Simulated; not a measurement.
## Geometry relaxation, with input and output: Na$_{4}$HCl$_{4}$O (part 1 of 4)

- system: Na$_{4}$HCl$_{4}$O (slab, 20 atoms in the cell)
- method: DFT PBE, scalar-relativistic, plane waves, PAW, no spin polarisation

The structure derives from an entry of the Crystallography Open Database. The input holds or restrains some coordinates. Forces given for the steps count only the free coordinates. It belongs to a series of runs on one base structure; here: 1 H2O2 a cell, tilted, over a bridge Na-Na site.

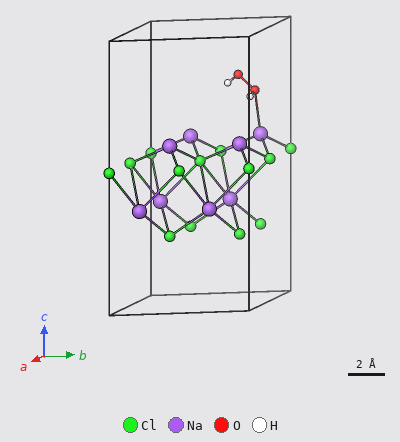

Figure 1. The input geometry (ball-and-stick view of the cell of the calculation, with the vacuum cut short, seen slightly off an axis). An atom can appear more than once, as a periodic image.

### The input
```yaml
crystal:
  lattice:
    - [8.0547591285, 0.0, 0.0]
    - [-4.0273795643, 6.9756260266, 0.0]
    - [0.0, 0.0, 23.9839124665]
  atoms:
    - { symbol: Cl, position: [0.1666666667, 0.3333333333, 0.3335569212] }
    - { symbol: Cl, position: [0.1666666667, 0.8333333333, 0.3335569212] }
    - { symbol: Cl, position: [0.6666666667, 0.3333333333, 0.3335569212] }
    - { symbol: Cl, position: [0.6666666667, 0.8333333333, 0.3335569212] }
    - { symbol: Na, position: [0.3333333333, 0.1666666667, 0.4021099908] }
    - { symbol: Na, position: [0.3333333333, 0.6666666667, 0.4021099908] }
    - { symbol: Na, position: [0.8333333333, 0.1666666667, 0.4021099908] }
    - { symbol: Na, position: [0.8333333333, 0.6666666667, 0.4021099908] }
    - { symbol: Cl, position: [0.5, 0.5, 0.5022179033] }
    - { symbol: Cl, position: [0.5, 0.0, 0.5022179033] }
    - { symbol: Cl, position: [0.0, 0.5, 0.5022179033] }
    - { symbol: Cl, position: [0.0, 0.0, 0.5022179033] }
    - { symbol: Na, position: [0.6666666667, 0.3333333333, 0.5468598433] }
    - { symbol: Na, position: [0.6666666667, 0.8333333333, 0.5468598433] }
    - { symbol: Na, position: [0.1666666667, 0.3333333333, 0.5468598433] }
    - { symbol: Na, position: [0.1666666667, 0.8333333333, 0.5468598433] }
    - { symbol: O, position: [0.296095476, 0.8316348943, 0.6565125117] }
    - { symbol: O, position: [0.2059079333, 0.685400262, 0.690764638] }
    - { symbol: H, position: [0.4166666667, 0.8333333333, 0.6469269197] }
    - { symbol: H, position: [0.1077413516, 0.5809088733, 0.6673697895] }
basis:
  ecutwfc: 420
kpoints:
  mp_grid: { grid: [2, 2, 1] }
hamiltonian:
  xc: pbe
scf:
  occupations: { method: gaussian, width: 0.05 }
output:
  forces: true
  eigenvalues: true
  write_density: true
  write_potential: true
  elf: true
  volumetric_format: npy
relax:
  adjacent_minimum: "off"
  f_tol: 0.04
  max_steps: 100
  constraints: [{ sites: [0, 1, 2, 3, 4, 5, 6, 7] }]
efield:
  axis: 3
  dipole_correction: true
  ramp_width: 0.04
```

Run as:
```bash
dft run input.yaml --threads 4 --pin off --max-ram 10240MiB --backend cpu --events-out ev --progress --plain --runs-dir out
```

### The program's output
```
Engine: dft, aarch64-unknown-linux-gnu
Pseudopotentials: kind: paw
Pseudopotential: Cl, paw, valence charge 7, recommended cutoff 420 eV (normal), Cl.paw
Pseudopotential: Na, paw, valence charge 9, recommended cutoff 420 eV (normal), Na.paw
Pseudopotential: O, paw, valence charge 6, recommended cutoff 420 eV (normal), O.paw
Pseudopotential: H, paw, valence charge 1, recommended cutoff 420 eV (normal), H.paw
Functional definition: PBE
  parameter kappa = 0.804
  parameter beta = 0.06672455060314922
  exchange = pbe_x(kappa = kappa, mu = beta*pi^2/3)
  correlation = pbe_c(beta = beta)
Crystal: 20 atoms, lattice volume = 1347.584 Å³
Basis set: ecut = 420 eV, 26451 PW (Γ), exchange–correlation on 108×108×324 points (8 copies of the dense FFT grid, shifted against one another)
Bands: 91, of which v1, the nominal top of the filled ones, is band 71 counted from 1 (70 counted from 0)
Symmetry: 1 space group operations
Space group: P1 (ITA 1), of the structure as read, at distance tolerance 1.1e-4 Å
k-points: 4
Non-local potential: Cl, projectors of the file, l = 0: 2, l = 1: 2, l = 2: 2
Non-local potential: Na, projectors of the file, l = 0: 3, l = 1: 2, l = 2: 1
Non-local potential: O, projectors of the file, l = 0: 2, l = 1: 2, l = 2: 1
Non-local potential: H, projectors of the file, l = 0: 2, l = 1: 1
PAW form: soft (Blöchl's): semilocal exchange-correlation on the pseudo side does not see the compensation charge
PAW one-centre angular grid: Cl, 110 points (default); XC on 64 Gauss nodes
PAW one-centre angular grid: Na, 110 points (default); XC on 64 Gauss nodes
PAW one-centre angular grid: O, 110 points (default); XC on 64 Gauss nodes
PAW one-centre angular grid: H, 110 points (default); XC on 64 Gauss nodes
Initial density: superposition of atomic densities (neutral atoms: chi_scale 0, normalization atom), corrected by the library's trained network
Initial wavefunctions: pseudopotential atomic-orbital guess
Functional: x = pbe(κ = 0.804, μ = 0.2195149727645171), c = pbe(β = 0.06672455060314922)
SCF iter   1: F=—  HF=-21711.057933 eV  |F-HF|=—  |Δ(HF+E_count)|=         —  Δρ=4.84e-3  dr2=4.50e0  ethr=1.77e-3  p=1.344 e·Å  D=1.81e-1 V/Å  ΔV_dip=-4.33 eV  dr2_dipole=2.09e0  V_vac-E_F(+/−)=3.82/8.15 eV  ⟨swp⟩=9.5  Hψ=1955  notcnv=0  defer=23
efield: sawtooth ramp at fractional position 0.9922 (placed from the atoms, in the widest stretch of the axis that holds none; the zero of the levels goes with the place), width 0.0400; the density the first Hamiltonian is built on has a dipole p = 1.344 e·Å; the dipole correction subtracts the counter field D = 1.81e-1 V/Å, which shifts the + side's vacuum level by -4.33 eV against the − side's; the planar-averaged density in the ramp window peaks in size at 7.3e-6 e/Å³
preconditioner: auto → Resta (q_TF=auto, 1.875 Å⁻¹)  ε∞=1.9  [insulator: Δε(μ)=0.367 eV  Ē_g=8.476 eV  σ=0.050 eV  W_gap=1.00  n_scr=152 (ndim 8)  ℏωp=8.2 eV  f_vac=0.616  D(μ)=0.00/eV (n_scr^D=0)  ε∞_Penn≈1.9  vacuum switching on, ρ_ref=5.2e-3 e/Å³]
SCF iter   2: F=—  HF=-21728.221577 eV  |F-HF|=—  |Δ(HF+E_count)|=    1.72e1  Δρ=6.05e-2  dr2=9.38e2  ethr=1.77e-3  p=2.955 e·Å  D=3.97e-1 V/Å  ΔV_dip=-9.52 eV  dr2_dipole=5.73e2  V_vac-E_F(+/−)=-0.41/9.10 eV  ⟨swp⟩=3.2  Hψ=558  notcnv=0  defer=59  recentre
preconditioner: auto → LDOS  [insulator: Δε(μ)=0.073 eV  Ē_g=6.445 eV  σ=0.050 eV  W_gap=0.55  n_scr=152 (ndim 8)  ℏωp=8.0 eV  f_vac=0.626  D(μ)=48.18/eV (n_scr^D=384)  ε∞_Penn≈2.5  β→1.0]
SCF iter   3: F=—  HF=-21710.931891 eV  |F-HF|=—  |Δ(HF+E_count)|=    1.73e1  Δρ=4.34e-3  dr2=4.12e0  ethr=1.77e-3  p=1.390 e·Å  D=1.87e-1 V/Å  ΔV_dip=-4.48 eV  dr2_dipole=1.95e0  V_vac-E_F(+/−)=3.73/8.21 eV  ⟨swp⟩=3.0  Hψ=564  notcnv=0  defer=32
SCF iter   4: F=—  HF=-21710.745314 eV  |F-HF|=—  |Δ(HF+E_count)|=   1.87e-1  Δρ=2.04e-3  dr2=6.50e-1  ethr=1.77e-3  p=1.425 e·Å  D=1.91e-1 V/Å  ΔV_dip=-4.59 eV  dr2_dipole=3.56e-1  V_vac-E_F(+/−)=3.75/8.34 eV  ⟨swp⟩=1.2  Hψ=421  notcnv=0  defer=54
SCF iter   5: F=—  HF=-21710.631794 eV  |F-HF|=—  |Δ(HF+E_count)|=   1.14e-1  Δρ=8.51e-4  dr2=2.41e-1  ethr=4.58e-4  p=1.574 e·Å  D=2.11e-1 V/Å  ΔV_dip=-5.07 eV  dr2_dipole=1.53e-1  V_vac-E_F(+/−)=3.30/8.37 eV  ⟨swp⟩=2.0  Hψ=440  notcnv=0  defer=59
SCF iter   6: F=—  HF=-21710.627169 eV  |F-HF|=—  |Δ(HF+E_count)|=   4.62e-3  Δρ=1.03e-3  dr2=1.18e-1  ethr=1.70e-4  p=1.600 e·Å  D=2.15e-1 V/Å  ΔV_dip=-5.15 eV  dr2_dipole=1.86e-2  V_vac-E_F(+/−)=3.25/8.41 eV  ⟨swp⟩=2.0  Hψ=322  notcnv=0  defer=59
SCF iter   7: F=—  HF=-21710.623724 eV  |F-HF|=—  |Δ(HF+E_count)|=   3.44e-3  Δρ=5.12e-4  dr2=2.13e-2  ethr=8.29e-5  p=1.638 e·Å  D=2.20e-1 V/Å  ΔV_dip=-5.28 eV  dr2_dipole=5.83e-4  V_vac-E_F(+/−)=3.14/8.41 eV  ⟨swp⟩=2.0  Hψ=330  notcnv=0  defer=59
SCF iter   8: F=—  HF=-21710.625097 eV  |F-HF|=—  |Δ(HF+E_count)|=   1.37e-3  Δρ=5.48e-4  dr2=5.23e-2  ethr=1.50e-5  p=1.702 e·Å  D=2.29e-1 V/Å  ΔV_dip=-5.48 eV  dr2_dipole=1.80e-2  V_vac-E_F(+/−)=2.95/8.43 eV  ⟨swp⟩=2.0  Hψ=477  notcnv=0  defer=59
SCF iter   9: F=—  HF=-21710.625488 eV  |F-HF|=—  |Δ(HF+E_count)|=   3.91e-4  Δρ=3.13e-4  dr2=1.09e-2  ethr=1.50e-5  p=1.732 e·Å  D=2.33e-1 V/Å  ΔV_dip=-5.58 eV  dr2_dipole=3.83e-3  V_vac-E_F(+/−)=2.85/8.43 eV  ⟨swp⟩=2.8  Hψ=455  notcnv=0  defer=54
SCF iter  10: F=—  HF=-21710.626181 eV  |F-HF|=—  |Δ(HF+E_count)|=   6.93e-4  Δρ=2.83e-4  dr2=1.76e-2  ethr=7.68e-6  p=1.730 e·Å  D=2.32e-1 V/Å  ΔV_dip=-5.57 eV  dr2_dipole=8.00e-3  V_vac-E_F(+/−)=2.86/8.43 eV  ⟨swp⟩=2.0  Hψ=375  notcnv=0  defer=54
SCF iter  11: F=—  HF=-21710.626127 eV  |F-HF|=—  |Δ(HF+E_count)|=   5.41e-5  Δρ=1.27e-4  dr2=2.07e-3  ethr=7.68e-6  p=1.722 e·Å  D=2.31e-1 V/Å  ΔV_dip=-5.55 eV  dr2_dipole=8.57e-4  V_vac-E_F(+/−)=2.88/8.43 eV  ⟨swp⟩=1.8  Hψ=324  notcnv=0  defer=54
SCF iter  12: F=—  HF=-21710.626171 eV  |F-HF|=—  |Δ(HF+E_count)|=   4.38e-5  Δρ=5.24e-5  dr2=2.87e-4  ethr=1.46e-6  p=1.724 e·Å  D=2.31e-1 V/Å  ΔV_dip=-5.55 eV  dr2_dipole=8.98e-5  V_vac-E_F(+/−)=2.88/8.43 eV  ⟨swp⟩=1.2  Hψ=339  notcnv=0  defer=54
SCF iter  13: F=—  HF=-21710.626226 eV  |F-HF|=—  |Δ(HF+E_count)|=   5.58e-5  Δρ=3.88e-5  dr2=6.57e-5  ethr=2.02e-7  p=1.724 e·Å  D=2.32e-1 V/Å  ΔV_dip=-5.55 eV  dr2_dipole=5.13e-6  V_vac-E_F(+/−)=2.88/8.43 eV  ⟨swp⟩=1.8  Hψ=313  notcnv=0  defer=54
SCF iter  14: F=—  HF=-21710.626258 eV  |F-HF|=—  |Δ(HF+E_count)|=   3.15e-5  Δρ=2.96e-5  dr2=5.49e-5  ethr=2.82e-8  p=1.724 e·Å  D=2.31e-1 V/Å  ΔV_dip=-5.55 eV  dr2_dipole=1.30e-5  V_vac-E_F(+/−)=2.88/8.43 eV  ⟨swp⟩=26.8  Hψ=4122  notcnv=0
SCF iter  15: F=-21710.626276 eV  HF=-21710.626275 eV  |F-HF|=1.52e-6  |Δ(HF+E_count)|=   1.67e-5  Δρ=9.66e-6  dr2=7.37e-6  ethr=2.82e-8  p=1.723 e·Å  D=2.31e-1 V/Å  ΔV_dip=-5.55 eV  dr2_dipole=4.82e-7  V_vac-E_F(+/−)=2.88/8.43 eV  ⟨swp⟩=14.8  Hψ=3116  notcnv=0
SCF 1 converged in 15 iterations: F = -21710.626276 eV  dr2 = 7.37e-6
  greatest PAW one-centre occupation: 0.999 electrons in one spin orbital (limit 2), on the Na atom at site 13 (counted from 0), in its partial waves of l = 0
relax step   1: F+E_penalty+E_count = -21710.62627615 eV  Δ(F+E_penalty+E_count) = +0.000e0 eV  max|allowed force component| = 4.233e0 eV/Å  Δτ_max = 0.0000 Å  (15 SCF iters, dr2 threshold 4.00e-5 eV, accepted)
Initial density: handed on by an earlier stage of this run
Initial wavefunctions: those handed on with the density
iter 1 solved again at ethr=3.60e-4 eV; its pass at ethr=3.10e-3 eV (dr2=5.11e-1 eV) is discarded
SCF iter   1: F=—  HF=-21710.970475 eV  |F-HF|=—  |Δ(HF+E_count)|=         —  Δρ=1.25e-2  dr2=5.16e-1  ethr=3.60e-4  p=1.723 e·Å  D=2.31e-1 V/Å  ΔV_dip=-5.55 eV  dr2_dipole=9.48e-3  V_vac-E_F(+/−)=2.89/8.44 eV  ⟨swp⟩=1.8  Hψ=1395  notcnv=0  defer=52
efield: sawtooth ramp at fractional position 0.9922 (handed on by an earlier solve), width 0.0400; the density the first Hamiltonian is built on has a dipole p = 1.723 e·Å; the dipole correction subtracts the counter field D = 2.31e-1 V/Å, which shifts the + side's vacuum level by -5.55 eV against the − side's; the planar-averaged density in the ramp window peaks in size at 3.4e-6 e/Å³
preconditioner: auto → LDOS  [insulator: Δε(μ)=0.126 eV  Ē_g=7.993 eV  σ=0.050 eV  W_gap=0.72  n_scr=152 (ndim 8)  ℏωp=8.2 eV  f_vac=0.613  D(μ)=19.55/eV (n_scr^D=96)  ε∞_Penn≈2.1  β→1.0]
SCF iter   2: F=—  HF=-21710.930817 eV  |F-HF|=—  |Δ(HF+E_count)|=   3.97e-2  Δρ=2.54e-3  dr2=8.50e-2  ethr=3.60e-4  p=1.718 e·Å  D=2.31e-1 V/Å  ΔV_dip=-5.53 eV  dr2_dipole=2.47e-2  V_vac-E_F(+/−)=2.89/8.42 eV  ⟨swp⟩=3.0  Hψ=609  notcnv=0  defer=52
SCF iter   3: F=—  HF=-21710.937619 eV  |F-HF|=—  |Δ(HF+E_count)|=   6.80e-3  Δρ=9.75e-4  dr2=1.37e-2  ethr=5.99e-5  p=1.723 e·Å  D=2.31e-1 V/Å  ΔV_dip=-5.55 eV  dr2_dipole=3.00e-6  V_vac-E_F(+/−)=2.88/8.43 eV  ⟨swp⟩=2.0  Hψ=643  notcnv=0  defer=53
SCF iter   4: F=—  HF=-21710.936383 eV  |F-HF|=—  |Δ(HF+E_count)|=   1.24e-3  Δρ=5.28e-4  dr2=5.39e-3  ethr=9.67e-6  p=1.724 e·Å  D=2.32e-1 V/Å  ΔV_dip=-5.55 eV  dr2_dipole=2.89e-5  V_vac-E_F(+/−)=2.88/8.43 eV  ⟨swp⟩=2.0  Hψ=590  notcnv=0  defer=53
SCF iter   5: F=—  HF=-21710.937410 eV  |F-HF|=—  |Δ(HF+E_count)|=   1.03e-3  Δρ=3.24e-4  dr2=4.13e-3  ethr=3.80e-6  p=1.726 e·Å  D=2.32e-1 V/Å  ΔV_dip=-5.56 eV  dr2_dipole=3.59e-4  V_vac-E_F(+/−)=2.88/8.43 eV  ⟨swp⟩=2.0  Hψ=490  notcnv=0  defer=53
SCF iter   6: F=—  HF=-21710.937953 eV  |F-HF|=—  |Δ(HF+E_count)|=   5.43e-4  Δρ=3.00e-4  dr2=3.44e-3  ethr=2.91e-6  p=1.728 e·Å  D=2.32e-1 V/Å  ΔV_dip=-5.56 eV  dr2_dipole=4.57e-4  V_vac-E_F(+/−)=2.87/8.43 eV  ⟨swp⟩=2.0  Hψ=458  notcnv=0  defer=53
SCF iter   7: F=—  HF=-21710.937940 eV  |F-HF|=—  |Δ(HF+E_count)|=   1.25e-5  Δρ=1.38e-4  dr2=5.50e-4  ethr=2.42e-6  p=1.729 e·Å  D=2.32e-1 V/Å  ΔV_dip=-5.57 eV  dr2_dipole=7.04e-6  V_vac-E_F(+/−)=2.86/8.43 eV  ⟨swp⟩=2.0  Hψ=502  notcnv=0  defer=53
SCF iter   8: F=—  HF=-21710.937888 eV  |F-HF|=—  |Δ(HF+E_count)|=   5.19e-5  Δρ=5.16e-5  dr2=1.20e-4  ethr=3.87e-7  p=1.731 e·Å  D=2.32e-1 V/Å  ΔV_dip=-5.57 eV  dr2_dipole=1.90e-6  V_vac-E_F(+/−)=2.86/8.43 eV  ⟨swp⟩=2.0  Hψ=482  notcnv=0  defer=53
SCF iter   9: F=—  HF=-21710.937999 eV  |F-HF|=—  |Δ(HF+E_count)|=   1.11e-4  Δρ=4.73e-5  dr2=2.86e-4  ethr=8.42e-8  p=1.732 e·Å  D=2.33e-1 V/Å  ΔV_dip=-5.58 eV  dr2_dipole=1.00e-4  V_vac-E_F(+/−)=2.86/8.44 eV  ⟨swp⟩=2.2  Hψ=455  notcnv=0  defer=53  recentre
SCF iter  10: F=-21710.938047 eV  HF=-21710.938030 eV  |F-HF|=1.70e-5  |Δ(HF+E_count)|=   3.06e-5  Δρ=1.98e-5  dr2=1.18e-5  ethr=7.04e-8  p=1.732 e·Å  D=2.33e-1 V/Å  ΔV_dip=-5.58 eV  dr2_dipole=3.49e-7  V_vac-E_F(+/−)=2.86/8.43 eV  ⟨swp⟩=23.0  Hψ=3464  notcnv=0
SCF 2 converged in 10 iterations: F = -21710.938047 eV  dr2 = 1.18e-5
relax step   2: F+E_penalty+E_count = -21710.93804671 eV  Δ(F+E_penalty+E_count) = -3.118e-1 eV  max|allowed force component| = 2.361e0 eV/Å  Δτ_max = 0.1938 Å  (10 SCF iters, dr2 threshold 1.00e-4 eV, accepted)
[... from here on the SCF iterations and repeated set-up lines of each step are left out, up to the last step ...]
SCF 3 converged in 9 iterations: F = -21711.014628 eV  dr2 = 9.76e-5
relax step   3: F+E_penalty+E_count = -21711.01462812 eV  Δ(F+E_penalty+E_count) = -7.658e-2 eV  max|allowed force component| = 2.280e0 eV/Å  Δτ_max = 0.1943 Å  (9 SCF iters, dr2 threshold 1.00e-4 eV, accepted)
SCF 4 converged in 10 iterations: F = -21711.203308 eV  dr2 = 3.24e-5
relax step   4: F+E_penalty+E_count = -21711.20330835 eV  Δ(F+E_penalty+E_count) = -1.887e-1 eV  max|allowed force component| = 1.249e0 eV/Å  Δτ_max = 0.1918 Å  (10 SCF iters, dr2 threshold 1.00e-4 eV, accepted)
SCF 5 converged in 19 iterations: F = -21711.499942 eV  dr2 = 6.16e-6
relax step   5: F+E_penalty+E_count = -21711.49994210 eV  Δ(F+E_penalty+E_count) = -2.966e-1 eV  max|allowed force component| = 1.840e0 eV/Å  Δτ_max = 0.1924 Å  (19 SCF iters, dr2 threshold 1.00e-4 eV, accepted)
SCF 6 converged in 14 iterations: F = -21711.977777 eV  dr2 = 4.97e-5
relax step   6: F+E_penalty+E_count = -21711.97777732 eV  Δ(F+E_penalty+E_count) = -4.778e-1 eV  max|allowed force component| = 1.898e0 eV/Å  Δτ_max = 0.1957 Å  (14 SCF iters, dr2 threshold 1.00e-4 eV, accepted)
SCF 7 converged in 17 iterations: F = -21712.249392 eV  dr2 = 4.06e-5
relax step   7: F+E_penalty+E_count = -21712.24939175 eV  Δ(F+E_penalty+E_count) = -2.716e-1 eV  max|allowed force component| = 2.035e0 eV/Å  Δτ_max = 0.1943 Å  (17 SCF iters, dr2 threshold 1.00e-4 eV, accepted)
SCF 8 converged in 16 iterations: F = -21712.593384 eV  dr2 = 1.77e-5
relax step   8: F+E_penalty+E_count = -21712.59338377 eV  Δ(F+E_penalty+E_count) = -3.440e-1 eV  max|allowed force component| = 1.651e0 eV/Å  Δτ_max = 0.1910 Å  (16 SCF iters, dr2 threshold 1.00e-4 eV, accepted)
SCF 9 converged in 18 iterations: F = -21712.954839 eV  dr2 = 3.46e-6
relax step   9: F+E_penalty+E_count = -21712.95483865 eV  Δ(F+E_penalty+E_count) = -3.615e-1 eV  max|allowed force component| = 1.271e0 eV/Å  Δτ_max = 0.1938 Å  (18 SCF iters, dr2 threshold 1.00e-4 eV, accepted)
SCF 10 converged in 15 iterations: F = -21713.315212 eV  dr2 = 5.95e-5
relax step  10: F+E_penalty+E_count = -21713.31521180 eV  Δ(F+E_penalty+E_count) = -3.604e-1 eV  max|allowed force component| = 1.417e0 eV/Å  Δτ_max = 0.1948 Å  (15 SCF iters, dr2 threshold 1.00e-4 eV, accepted)
SCF 11 converged in 22 iterations: F = -21713.501629 eV  dr2 = 3.19e-5
relax step  11: F+E_penalty+E_count = -21713.50162901 eV  Δ(F+E_penalty+E_count) = -1.864e-1 eV  max|allowed force component| = 1.244e0 eV/Å  Δτ_max = 0.1946 Å  (22 SCF iters, dr2 threshold 1.00e-4 eV, accepted)
SCF 12 converged in 17 iterations: F = -21713.613983 eV  dr2 = 1.27e-5
relax step  12: F+E_penalty+E_count = -21713.61398283 eV  Δ(F+E_penalty+E_count) = -1.124e-1 eV  max|allowed force component| = 1.132e0 eV/Å  Δτ_max = 0.2000 Å  (17 SCF iters, dr2 threshold 1.00e-4 eV, accepted)
SCF 13 converged in 26 iterations: F = -21713.758276 eV  dr2 = 3.06e-5
relax step  13: F+E_penalty+E_count = -21713.75827573 eV  Δ(F+E_penalty+E_count) = -1.443e-1 eV  max|allowed force component| = 8.120e-1 eV/Å  Δτ_max = 0.1914 Å  (26 SCF iters, dr2 threshold 1.00e-4 eV, accepted)
SCF 14 converged in 19 iterations: F = -21713.909633 eV  dr2 = 8.43e-5
relax step  14: F+E_penalty+E_count = -21713.90963266 eV  Δ(F+E_penalty+E_count) = -1.514e-1 eV  max|allowed force component| = 9.496e-1 eV/Å  Δτ_max = 0.1951 Å  (19 SCF iters, dr2 threshold 1.00e-4 eV, accepted)
SCF 15 converged in 19 iterations: F = -21714.040174 eV  dr2 = 2.98e-5
relax step  15: F+E_penalty+E_count = -21714.04017360 eV  Δ(F+E_penalty+E_count) = -1.305e-1 eV  max|allowed force component| = 1.091e0 eV/Å  Δτ_max = 0.1949 Å  (19 SCF iters, dr2 threshold 1.00e-4 eV, accepted)
SCF 16 converged in 15 iterations: F = -21714.115936 eV  dr2 = 6.97e-5
relax step  16: F+E_penalty+E_count = -21714.11593612 eV  Δ(F+E_penalty+E_count) = -7.576e-2 eV  max|allowed force component| = 9.443e-1 eV/Å  Δτ_max = 0.2000 Å  (15 SCF iters, dr2 threshold 1.00e-4 eV, accepted)
SCF 17 converged in 29 iterations: F = -21714.194906 eV  dr2 = 4.80e-5
relax step  17: F+E_penalty+E_count = -21714.19490623 eV  Δ(F+E_penalty+E_count) = -7.897e-2 eV  max|allowed force component| = 9.449e-1 eV/Å  Δτ_max = 0.2000 Å  (29 SCF iters, dr2 threshold 1.00e-4 eV, accepted)
SCF 18 converged in 17 iterations: F = -21714.295180 eV  dr2 = 5.72e-6
relax step  18: F+E_penalty+E_count = -21714.29517956 eV  Δ(F+E_penalty+E_count) = -1.003e-1 eV  max|allowed force component| = 1.331e0 eV/Å  Δτ_max = 0.1988 Å  (17 SCF iters, dr2 threshold 1.00e-4 eV, accepted)
SCF 19 converged in 21 iterations: F = -21714.400532 eV  dr2 = 6.12e-5
relax step  19: F+E_penalty+E_count = -21714.40053199 eV  Δ(F+E_penalty+E_count) = -1.054e-1 eV  max|allowed force component| = 1.717e0 eV/Å  Δτ_max = 0.1956 Å  (21 SCF iters, dr2 threshold 1.00e-4 eV, accepted)
SCF 20 converged in 15 iterations: F = -21714.549907 eV  dr2 = 9.91e-5
relax step  20: F+E_penalty+E_count = -21714.54990746 eV  Δ(F+E_penalty+E_count) = -1.494e-1 eV  max|allowed force component| = 1.700e0 eV/Å  Δτ_max = 0.1956 Å  (15 SCF iters, dr2 threshold 1.00e-4 eV, accepted)
SCF 21 converged in 13 iterations: F = -21714.681951 eV  dr2 = 7.88e-5
relax step  21: F+E_penalty+E_count = -21714.68195092 eV  Δ(F+E_penalty+E_count) = -1.320e-1 eV  max|allowed force component| = 1.306e0 eV/Å  Δτ_max = 0.2000 Å  (13 SCF iters, dr2 threshold 1.00e-4 eV, accepted)
SCF 22 converged in 15 iterations: F = -21714.739055 eV  dr2 = 2.23e-5
relax step  22: F+E_penalty+E_count = -21714.73905489 eV  Δ(F+E_penalty+E_count) = -5.710e-2 eV  max|allowed force component| = 7.241e-1 eV/Å  Δτ_max = 0.1948 Å  (15 SCF iters, dr2 threshold 1.00e-4 eV, accepted)
SCF 23 converged in 14 iterations: F = -21714.784668 eV  dr2 = 9.34e-6
relax step  23: F+E_penalty+E_count = -21714.78466802 eV  Δ(F+E_penalty+E_count) = -4.561e-2 eV  max|allowed force component| = 5.349e-2 eV/Å  Δτ_max = 0.2000 Å  (14 SCF iters, dr2 threshold 1.00e-4 eV, accepted)
SCF 24 converged in 11 iterations: F = -21714.784675 eV  dr2 = 3.16e-9
```

Cost: the PBE relaxation behind this (20 atoms in its input) took 5.6 min (wall time) on 4 threads of Arm Neoverse V2, with a peak memory of 2.4 GiB. The host was shared with other jobs. The program was a development build.
